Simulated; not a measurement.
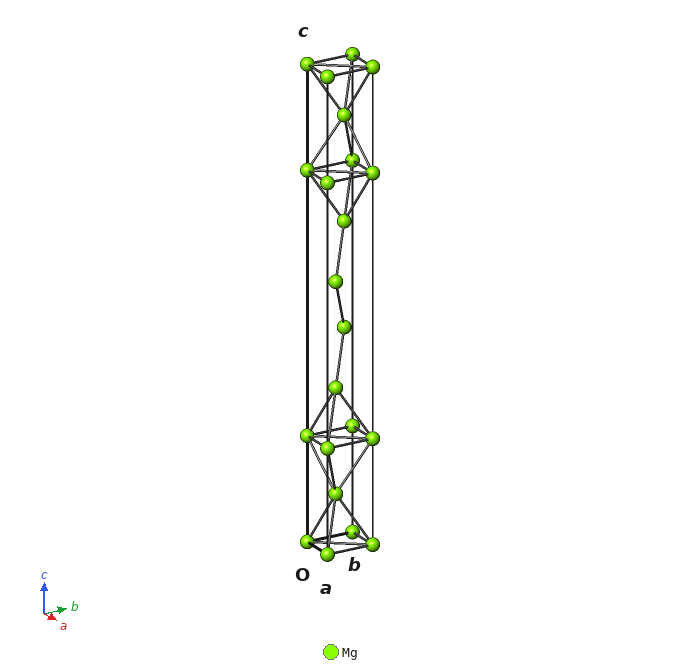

One unit cell is drawn above. Crystal: Mg, the input geometry of an electronic-structure calculation (not necessarily at equilibrium). The drawing is computed from the coordinates (standard cell, symmetry found to 0.002 Å).

```
Mg
1.0
     3.13977    0.00000    0.00000
    -1.56988    2.71912    0.00000
     0.00000    0.00000   22.81821
Mg
9
Direct
  0.00000 0.00000 0.00000
  0.33333 0.66667 0.88870
  0.00000 0.00000 0.77797
  0.66667 0.33333 0.33333
  0.00000 0.00000 0.22203
  0.66667 0.33333 0.11130
  0.33333 0.66667 0.66667
  0.66667 0.33333 0.55536
  0.33333 0.66667 0.44464
```

What is its point group?

Answer. -3m (D3d), order 12, trigonal system: one threefold axis, three twofold axes, three mirror planes, an inversion centre.

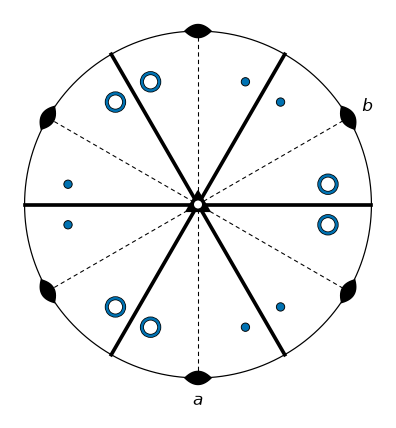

Stereographic projection: filled dots lie in the upper hemisphere, open rings in the lower; heavy lines are mirror planes (a heavy rim: a mirror in the plane of the page); lens, triangle, square and hexagon are 2-, 3-, 4- and 6-fold axes, a lens in an open square is −4, a triangle in an open hexagon −6; thin dashed diameters join the ends of axes that lie in the page; a small open circle marks inversion. The poles are one general form. The c axis points at the viewer.

What does this class allow?

Answer. Class -3m is centrosymmetric, so neither piezoelectric nor pyroelectric; it is not chiral. Its Laue class is -3m.

Run time: the LDA single point behind this (3 atoms in its input) was stopped at its time limit after 33 s of wall time on one thread (processor not recorded). The program was a development build.
